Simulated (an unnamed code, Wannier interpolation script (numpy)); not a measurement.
# Strain and the Hall conductivities of LuN

Aim: follow the Hall conductivities of LuN as the cell is strained.

Method: PBE, plane waves, spinors with spin–orbit coupling; Wannier interpolation on the unnamed code's states.

**1. The starting structure**

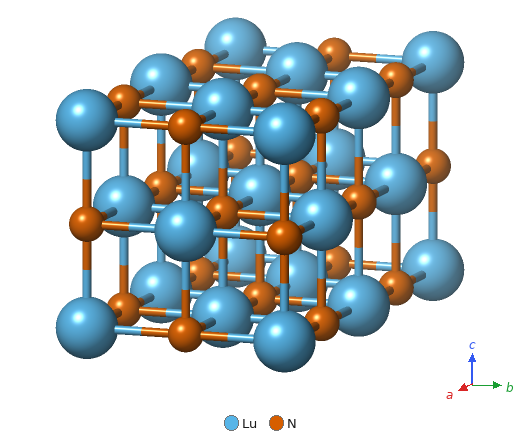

Start, viewed slightly off an axis; lutetium blue, nitrogen orange. 2×1×1 cells are drawn. This picture shows the conventional cell, with its axes. Some periodic images of atoms are drawn too.

Structure file:

```cif
data_structure
_symmetry_space_group_name_H-M 'Fm-3m'
_symmetry_Int_Tables_number 225
_cell_length_a 4.7660
_cell_length_b 4.7660
_cell_length_c 4.7660
_cell_angle_alpha 90.000
_cell_angle_beta 90.000
_cell_angle_gamma 90.000
_cell_volume 108.26
loop_
_atom_site_label
_atom_site_type_symbol
_atom_site_symmetry_multiplicity
_atom_site_Wyckoff_symbol
_atom_site_fract_x
_atom_site_fract_y
_atom_site_fract_z
_atom_site_occupancy
Lu1 Lu 4 a 0.00000 0.00000 0.00000 1
N1 N 4 b 0.50000 0.00000 0.00000 1
```

The cell is taken from the Crystallography Open Database. 

**2. The state with spin–orbit coupling, the unnamed code**

Without spin–orbit coupling the spin Hall conductivity of a non-magnetic crystal vanishes, so the run uses two-component states. It also sets the energy scale for the windows of the Wannier step. A path through the zone is solved too, as a test for the model.

input.yaml reads:

```yaml
crystal:
  lattice:
    - [0.0, 2.383, 2.383]
    - [2.383, 0.0, 2.383]
    - [2.383, 2.383, 0.0]
  atoms:
    - { symbol: Lu, position: [0.0, 0.0, 0.0] }
    - { symbol: "N", position: [0.5, 0.5, 0.5] }
kpoints:
  mp_grid: { grid: [8, 8, 8] }
  band_path:
    path:
      - [0.0, 0.0, 0.0]
      - [0.5, 0.0, 0.5]
      - [0.625, 0.25, 0.625]
      - [0.375, 0.375, 0.75]
      - [0.0, 0.0, 0.0]
      - [0.5, 0.5, 0.5]
    npoints: 15
scf:
  occupations: { method: fermi_dirac, width: 0.05 }
  n_extra_bands: 14
  max_iter: 120
hamiltonian:
  xc: pbe
magnetization:
  noncollinear: true
  spin_orbit: true
output:
  write_bands: true
  eigenvalues: true
checkpoint:
  write: ck
```

Started as:

```bash
$ dft run input.yaml --threads 4 --pin off --max-ram 9216MiB --backend cpu --events-out ev --progress --plain --runs-dir out
```

Numbers of over 12 decimals in the logs are rounded to 6 here.

What it wrote:

```text
scf.n_extra_bands = 14 over 30 filled bands (N_el = 30.0): the run solves 44 bands
Engine: dft, x86_64-unknown-linux-gnu
Pseudopotentials: kind: paw_fr
Pseudopotential: Lu, paw_fr, valence charge 25, recommended cutoff 420 eV (normal), Lu.paw#standard-fr
Pseudopotential: N, paw_fr, valence charge 5, recommended cutoff 420 eV (normal), N.paw#standard-fr
Functional definition: PBE
[...]
k-point 0: bands = [... 26 lower, 16.7170, 16.7170, 16.7170, 16.7170, 19.7785, 19.7785, 19.7785, 19.7785, ... 10 higher]
  k-point 1: bands = [... 26 lower, 16.1343, 16.1343, 16.1676, 16.1676, 19.9152, 19.9152, 20.2324, 20.2324, ... 10 higher]
  k-point 2: bands = [... 26 lower, 15.1274, 15.1274, 15.2193, 15.2193, 20.3563, 20.3563, 21.3417, 21.3417, ... 10 higher]
  k-point 28: bands = [... 26 lower, 14.4440, 14.4440, 14.6867, 14.6867, 20.8080, 20.8080, 20.9099, 20.9099, ... 10 higher]
[key lines of the parts left out:]
SCF converged after 8 iterations
Magnetization: |M| = 0.0000 μB,  M = (+0.0000, +0.0000, +0.0000) μB
Free energy (F): -15137.093700 eV
Fermi energy:    16.652182 eV
```

Wall time 3.3 s (4 threads of Intel Xeon Platinum 8488C (Sapphire Rapids), shared host); peak memory 0.59 GiB; 11 s of CPU time.

Read from the output:

- Fermi energy: 16.65 eV

The run, held to time reversal, converged; its Fermi energy lies at 16.65 eV on this program's zero.

**3. Overlaps and projections**

Hall sums need up to millions of k-points, far too many to solve directly. Wannier functions carry the Hamiltonian from a coarse mesh to any point. States in the frozen window are kept exactly on the mesh, and the wide outer window gives the s and p orbitals states to project on.

Trial orbitals: Lu 6s, Lu 5d, Lu 4f, N 2s and N 2p (34 spinor functions). The windows are counted from the Fermi energy of the run before: outer to 17.0 eV above it, frozen to 3.0 eV.

input.yaml, the sections that differ from step 2:

```yaml
kpoints:
  mp_grid: { grid: [8, 8, 8] }
checkpoint:
  read: ck
output:
  wannier:
    kmesh: [5, 5, 5]
    projections:
      - { species: Lu, l: s, shell: 6 }
      - { species: Lu, l: d, shell: 5 }
      - { species: Lu, l: f, shell: 4 }
      - { species: "N", l: s, shell: 2 }
      - { species: "N", l: p, shell: 2 }
    seedname: w
    disentanglement: { window: [2.51, 33.64], frozen_window: [2.51, 19.65] }
# crystal, scf, hamiltonian, magnetization: as in step 2
```

What it wrote:

```text
Lu: projections on atomic orbitals take those of the free atom [Kr 4d10] 4f14 5s2 5p6 5d1 6s2, of charge +0.00 (hamiltonian.pseudopotentials.projection_atoms); the dataset's partial waves leave at most 6.8e-7 of an orbital's norm unspanned inside its sphere
[...]
Crystal: 2 atoms, lattice volume = 27.065 Å³
Basis set: ecut = 420 eV, 531 PW (Γ)
[...]
k-point 0: bands = [... 26 lower, 16.7170, 16.7170, 16.7170, 16.7170, 19.7785, 19.7785, 19.7785, 19.7785, ... 10 higher]
  k-point 1: bands = [... 26 lower, 16.1344, 16.1344, 16.1676, 16.1676, 19.9152, 19.9152, 20.2324, 20.2324, ... 10 higher]
  k-point 2: bands = [... 26 lower, 15.1274, 15.1274, 15.2193, 15.2193, 20.3563, 20.3563, 21.3417, 21.3417, ... 10 higher]
  k-point 28: bands = [... 26 lower, 14.4440, 14.4440, 14.6867, 14.6867, 20.8080, 20.8080, 20.9099, 20.9099, ... 10 higher]
[key lines of the parts left out:]
SCF converged after 2 iterations
Magnetization: |M| = 0.0000 μB,  M = (+0.0000, +0.0000, +0.0000) μB
Free energy (F): -15137.093700 eV
Fermi energy:    16.652189 eV
```

Wall time 4.6 s (4 threads); peak memory 0.73 GiB.

The run wrote the overlaps, projections and energies for the next step.

**4. Interpolation on dense meshes**

The spin Berry curvature peaks sharply where spin–orbit coupling splits states near the Fermi energy, so the sum is repeated on finer meshes, and a temperature smooths the occupation step.

A script picks the subspace from the projections, lowers the spread by a short descent, and takes spin and orbital operators from the orthonormalised projections. Pairs of states closer than 0.02 eV are damped in the spin and orbital sums (the key broadening serves the optics alone). Meshes are rounded to multiples of the Wannier mesh, and the results are averaged over the point group, which imposes its zeros and equalities. The tops of the windows are set anew from the energies on the Wannier mesh. 

berry.in reads:

```
seed = w
model = projections
fermi_energy = 16.65218
temperature = 300
threads = 4
electrons = 22
meshes = 30 30 30  60 60 60  90 90 90
reduce_mesh = true
outer_window = 2.51 32.41
frozen_window = 2.51 19.65
subspace_iterations = 15
spread_steps = 150
start = atomic
broadening = 0.1
bands_file = bands.tsv
path = 0 0 0  0.5 0 0.5  0.625 0.25 0.625  0.375 0.375 0.75  0 0 0  0.5 0.5 0.5
check_window = 1.5
```

Started as:

```bash
$ python berry.py berry.in
```

What it wrote:

```text
Wannier interpolation of Berry-phase quantities

 bands 48, functions 34, k-points 125 (5 5 5), neighbours 8
 states in the outer window: 36 to 38; frozen: 22 to 24
 subspace: Omega_I = 26.8666 A^2 after 15 iterations; least singular value of the projections 2.51e-01; spread descent 29 steps; share on the trial orbitals 0.9948
 total spread 31.3603 A^2
   n      centre (A)                     spread (A^2)
   1    0.0000    0.0000    0.0000     2.6801
   2    0.0000    0.0000    0.0000     2.6801
   3    0.0000    0.0000    0.0000     1.4097
   4    0.0000    0.0000    0.0000     1.4097
   5    0.0000    0.0000    0.0000     1.7437
   6    0.0000    0.0000    0.0000     1.7437
[...]
sums are averaged over 96 operations of the point group (48 with time reversal)
 Fermi level of the model for 22 electrons at 300 K: 16.6878 eV (+36 meV from the typed one)

 bands on the path within 1.5 eV of the Fermi level: miss against the run's own, r.m.s. 12.3 meV, largest 42 meV (448 levels)
 model ready after 12 s

 anomalous Hall conductivity at the Fermi level (S/cm)
   mesh            T = 0: yz          zx          xy    |  T: yz          zx          xy       seconds   points summed
   30   30   30          0.0         0.0         0.0  |         0.0         0.0         0.0      17.8     27000
   60   60   60          0.0         0.0         0.0  |         0.0         0.0         0.0       6.3      9000
   90   90   90          0.0         0.0         0.0  |         0.0         0.0         0.0      16.3     24375
 mesh 30 30 30: spin Hall z:xy x:yz y:zx      -1.2      -1.2      -1.2; orbital   -1430.1   -1430.1   -1430.1; Nernst   0.000   0.000   0.000
 mesh 60 60 60: spin Hall z:xy x:yz y:zx      -1.2      -1.2      -1.2; orbital   -1432.3   -1432.3   -1432.3; Nernst   0.000   0.000   0.000
 mesh 90 90 90: spin Hall z:xy x:yz y:zx      -1.6      -1.6      -1.6; orbital   -1432.8   -1432.8   -1432.8; Nernst   0.000   0.000   0.000
 largest part removed by the averaging on the shifted mesh 30 30 30 (noise of model and mesh): ahc 0, shc 1, ohc 2

 at the Fermi level, T = 300 K: states below 22.000, density of states 0.046 /eV a cell
[...]
plasma energies xx yy zz (eV):    0.662    0.662    0.662
[...]
spin Hall conductivity ((hbar/e) S/cm); rows current, columns field
   x         0.0        0.0        0.0
             0.0        0.0       -1.6
             0.0        1.6        0.0
   y         0.0        0.0        1.6
             0.0        0.0        0.0
            -1.6        0.0        0.0
   z         0.0       -1.6        0.0
             1.6        0.0        0.0
             0.0        0.0        0.0
 orbital (atom-centred) Hall conductivity ((hbar/e) S/cm); rows current, columns field
   x         0.0        0.0        0.0
             0.0        0.0    -1432.8
             0.0     1432.8        0.0
   y         0.0        0.0     1432.8
             0.0        0.0        0.0
         -1432.8        0.0        0.0
   z         0.0    -1432.8        0.0
          1432.8        0.0        0.0
             0.0        0.0        0.0
[...]
done after 52 s
```

It took 52 s on 4 threads; peak memory 0.49 GiB; 3 min of CPU time.

Counting electrons on the dense mesh moves the Fermi energy by +36 meV from the typed one; the mesh and smearing of the self-consistent run and the miss of the model all enter. All sums of the script use the moved value.

The model follows the run's bands within 1.5 eV of the Fermi energy to 12 meV r.m.s. and 42 meV at worst, inside the 50 and 400 meV that were set as limits.

On the meshes from coarse to fine the spin Hall component z:xy at 300 K reads -1, -1 and -2 (hbar/e) S/cm. The value is small.

T = 300 K, mesh [90, 90, 90]. Table of spin Hall conductivity, z:xy = x:yz = y:zx by shift of the Fermi energy, zero at the neutral filling:

| shift of the Fermi energy (eV) | spin Hall conductivity, z:xy = x:yz = y:zx ((hbar/e) S/cm) |
| --- | --- |
| -1.4 | -31.0 |
| -1.2 | -24.2 |
| -1.0 | -30.5 |
| -0.8 | -120 |
| -0.6 | 20.8 |
| -0.4 | 31 |
| -0.2 | 12.7 |
| 0.0 | -1.60 |
| 0.2 | -17.1 |
| 0.4 | -18.7 |
| 0.6 | -19.3 |
| 0.8 | -19.3 |
| 1.0 | -19.3 |
| 1.2 | -19.3 |
| 1.4 | -19.4 |

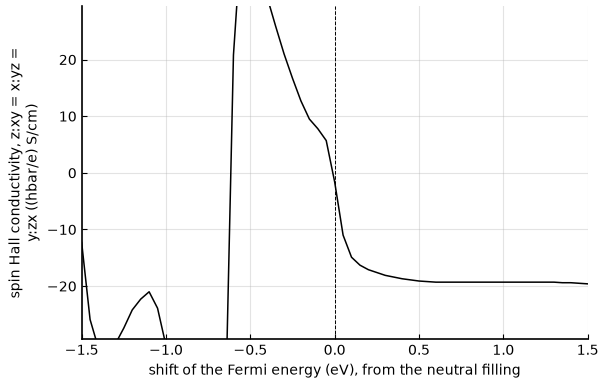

Spin Hall conductivity, z:xy = x:yz = y:zx against shift of the Fermi energy.

**5. Self-consistent run, the unnamed code**

The cell is changed (axial strain -0.040, counted from the unstrained cell), and the chain is run anew.

The cell differs from the one that the last finished run ended in (a 3.370 → 3.339 Å, b 3.370 → 3.339 Å, c 3.370 → 3.440 Å, α 60.0 → 59.0°, β 60.0 → 59.0°, γ 60.0 → 62.0°).

input.yaml, the sections that differ from step 3:

```yaml
crystal:
  lattice:
    - [0.0, 2.43213919, 2.28768]
    - [2.43213919, 0.0, 2.28768]
    - [2.43213919, 2.43213919, 0.0]
  atoms:
    - { symbol: Lu, position: [0.0, 0.0, 0.0] }
    - { symbol: "N", position: [0.5, 0.5, 0.5] }
kpoints:
  mp_grid: { grid: [8, 8, 8] }
  band_path:
    path:
      - [0.0, 0.0, 0.0]
      - [0.0, 0.5, 0.5]
      - [0.25, 0.75, 0.5]
      - [0.0, 0.5, 0.0]
      - [0.0, 0.0, 0.0]
      - [0.5, 0.5, 0.0]
    npoints: 15
output:
  write_bands: true
  eigenvalues: true
checkpoint:
  write: ck
# scf, hamiltonian, magnetization: as in step 3
```

Started as:

```bash
$ dft run input.yaml --threads 4 --pin off --max-ram 9216MiB --backend cpu --events-out ev --progress --plain --runs-dir out
```

What it wrote:

```text
[...]
Crystal: 2 atoms, lattice volume = 27.065 Å³
Basis set: ecut = 420 eV, 535 PW (Γ)
Bands: 44, of which v1, the nominal top of the filled ones, is band 30 counted from 1 (29 counted from 0)
Symmetry: 16 space group operations + 16 with time reversal
[...]
k-points: 59 of 512
Projection manifold: j_resolved (fully-relativistic pseudo-atomic orbitals)
[...]
k-point 0: bands = [... 26 lower, 16.6317, 16.6317, 16.9231, 16.9231, 19.5765, 19.5765, 19.7144, 19.7144, ... 10 higher]
  k-point 1: bands = [... 26 lower, 16.0644, 16.0644, 16.2856, 16.2856, 19.8567, 19.8567, 20.1792, 20.1792, ... 10 higher]
  k-point 2: bands = [... 26 lower, 15.0897, 15.0897, 15.2590, 15.2590, 20.3646, 20.3646, 21.3619, 21.3619, ... 10 higher]
  k-point 58: bands = [... 26 lower, 15.8861, 15.8861, 15.9467, 15.9467, 16.4614, 16.4614, 24.0833, 24.0833, ... 10 higher]
[key lines of the parts left out:]
SCF converged after 8 iterations
Magnetization: |M| = 0.0000 μB,  M = (+0.0000, +0.0000, +0.0000) μB
Free energy (F): -15137.032143 eV
Fermi energy:    16.685867 eV
```

Run time: 4.4 s. Hardware: 4 threads; peak memory 0.64 GiB; 16 s of CPU time.

This step gave:

```
Fermi energy : 16.69 eV
```

The run, held to time reversal, converged; its Fermi energy lies at 16.69 eV on this program's zero.

**6. Wannier functions**

The Wannier step is made anew for this run.

Trial orbitals: Lu 6s, Lu 5d, Lu 4f, N 2s and N 2p (34 spinor functions). The windows are counted from the Fermi energy of the run before: outer to 18.1 eV above it, frozen to 3.0 eV.

input.yaml, the sections that differ from step 5:

```yaml
kpoints:
  mp_grid: { grid: [8, 8, 8] }
checkpoint:
  read: ck
output:
  wannier:
    kmesh: [5, 5, 5]
    projections:
      - { species: Lu, l: s, shell: 6 }
      - { species: Lu, l: d, shell: 5 }
      - { species: Lu, l: f, shell: 4 }
      - { species: "N", l: s, shell: 2 }
      - { species: "N", l: p, shell: 2 }
    seedname: w
    disentanglement: { window: [2.5, 34.76], frozen_window: [2.5, 19.69] }
# crystal, scf, hamiltonian, magnetization: as in step 5
```

What it wrote:

```text
[...]
Crystal: 2 atoms, lattice volume = 27.065 Å³
Basis set: ecut = 420 eV, 535 PW (Γ)
Bands: 44, of which v1, the nominal top of the filled ones, is band 30 counted from 1 (29 counted from 0)
Symmetry: 16 space group operations + 16 with time reversal
[...]
k-points: 59 of 512
Projection manifold: j_resolved (fully-relativistic pseudo-atomic orbitals)
[...]
k-point 0: bands = [... 26 lower, 16.6317, 16.6317, 16.9231, 16.9231, 19.5765, 19.5765, 19.7144, 19.7144, ... 10 higher]
  k-point 1: bands = [... 26 lower, 16.0645, 16.0645, 16.2856, 16.2856, 19.8567, 19.8567, 20.1793, 20.1793, ... 10 higher]
  k-point 2: bands = [... 26 lower, 15.0898, 15.0898, 15.2591, 15.2591, 20.3646, 20.3646, 21.3619, 21.3619, ... 10 higher]
  k-point 58: bands = [... 26 lower, 15.8861, 15.8861, 15.9467, 15.9467, 16.4614, 16.4614, 24.0833, 24.0833, ... 10 higher]
[key lines of the parts left out:]
SCF converged after 2 iterations
Magnetization: |M| = 0.0000 μB,  M = (+0.0000, +0.0000, +0.0000) μB
Free energy (F): -15137.032143 eV
Fermi energy:    16.685896 eV
```

Wall time 7.2 s (4 threads); peak memory 0.78 GiB; 21 s of CPU time.

The run wrote the overlaps, projections and energies for the next step.

**7. Berry-phase sums**

The script again builds its own model from the overlaps and sums it.

berry.in reads:

```
seed = w
model = projections
fermi_energy = 16.68587
temperature = 300
threads = 4
electrons = 22
meshes = 20 20 20  45 45 45  65 65 65
reduce_mesh = true
outer_window = 2.5 32.57
frozen_window = 2.5 19.69
subspace_iterations = 15
spread_steps = 150
start = atomic
broadening = 0.1
bands_file = bands.tsv
path = 0 0 0  0 0.5 0.5  0.25 0.75 0.5  -0 0.5 0  0 0 0  0.5 0.5 0
check_window = 1.5
```

Started as:

```bash
$ python berry.py berry.in
```

What it wrote:

```text
Wannier interpolation of Berry-phase quantities

 bands 48, functions 34, k-points 125 (5 5 5), neighbours 12
 states in the outer window: 36 to 38; frozen: 22 to 24
 subspace: Omega_I = 26.8299 A^2 after 15 iterations; least singular value of the projections 2.36e-01; spread descent 28 steps; share on the trial orbitals 0.9950
 total spread 31.3793 A^2
   n      centre (A)                     spread (A^2)
   1    0.0000    0.0000    0.0000     2.7142
   2    0.0000    0.0000    0.0000     2.7142
   3    0.0000    0.0000    0.0000     1.4010
   4    0.0000    0.0000    0.0000     1.4010
   5    0.0000    0.0000    0.0000     1.7320
   6    0.0000    0.0000    0.0000     1.7320
[...]
sums are averaged over 32 operations of the point group (16 with time reversal)
 Fermi level of the model for 22 electrons at 300 K: 16.8031 eV (+117 meV from the typed one)

 bands on the path within 1.5 eV of the Fermi level: miss against the run's own, r.m.s. 47.4 meV, largest 150 meV (494 levels)
 model ready after 14 s

 anomalous Hall conductivity at the Fermi level (S/cm)
   mesh            T = 0: yz          zx          xy    |  T: yz          zx          xy       seconds   points summed
   20   20   20          0.0         0.0         0.0  |         0.0         0.0         0.0       5.6      8000
   45   45   45          0.0         0.0         0.0  |         0.0         0.0         0.0       6.6      9375
   65   65   65          0.0         0.0         0.0  |         0.0         0.0         0.0      16.5     24500
 mesh 20 20 20: spin Hall z:xy x:yz y:zx     -14.0     -12.3     -12.5; orbital   -1254.7   -1437.9   -1464.8; Nernst   0.000   0.000   0.000
 mesh 45 45 45: spin Hall z:xy x:yz y:zx     -14.0     -12.4     -12.7; orbital   -1252.2   -1431.7   -1458.6; Nernst   0.000   0.000   0.000
 mesh 65 65 65: spin Hall z:xy x:yz y:zx     -14.1     -12.5     -12.7; orbital   -1250.4   -1428.8   -1455.9; Nernst   0.000   0.000   0.000
 largest part removed by the averaging on the shifted mesh 20 20 20 (noise of model and mesh): ahc 0, shc 0, ohc 15

 at the Fermi level, T = 300 K: states below 22.000, density of states 0.070 /eV a cell
[...]
plasma energies xx yy zz (eV):    0.993    0.993    1.219
[...]
spin Hall conductivity ((hbar/e) S/cm); rows current, columns field
   x         0.0        0.0        0.0
             0.0        0.0      -12.5
             0.0       12.7        0.0
   y         0.0        0.0       12.5
             0.0        0.0        0.0
           -12.7        0.0        0.0
   z         0.0      -14.1        0.0
            14.1        0.0        0.0
             0.0        0.0        0.0
 orbital (atom-centred) Hall conductivity ((hbar/e) S/cm); rows current, columns field
   x         0.0        0.0        0.0
             0.0        0.0    -1428.8
             0.0     1455.9        0.0
   y         0.0        0.0     1428.8
             0.0        0.0        0.0
         -1455.9        0.0        0.0
   z         0.0    -1250.4        0.0
          1250.4        0.0        0.0
             0.0        0.0        0.0
[...]
done after 43 s
```

Elapsed: 43 s, on 4 threads; peak memory 0.41 GiB; 2.3 min of CPU time.

Counting electrons on the dense mesh moves the Fermi energy by +117 meV from the typed one; the mesh and smearing of the self-consistent run and the miss of the model all enter. All sums of the script use the moved value.

The model follows the run's bands within 1.5 eV of the Fermi energy to 47 meV r.m.s. and 150 meV at worst, inside the 50 and 400 meV that were set as limits.

On the meshes from coarse to fine the spin Hall component z:xy at 300 K reads -14, -14 and -14 (hbar/e) S/cm. The value is small.

(Part 1 of 2 ends here.)

[Logs and program files are shortened in this print: banners, set-up blocks, solver, clock and traceback lines can be left out without a mark of their own.]

[Logs are printed without paths, hosts, clocks, repeated set-up lines and the standing remarks that a program may print on its own settings, such as how far it seeks lower states.]

[Hosts, paths, dates, database ids (printed as entryN), source tags and the programs' standing remarks are cut or masked in the printed files.]

[Where a cell is said to come from a database of computed structures, the database is the Materials Project.]

[Lattice constants of own cells that a recipe calls measured were typed without a cited source.]
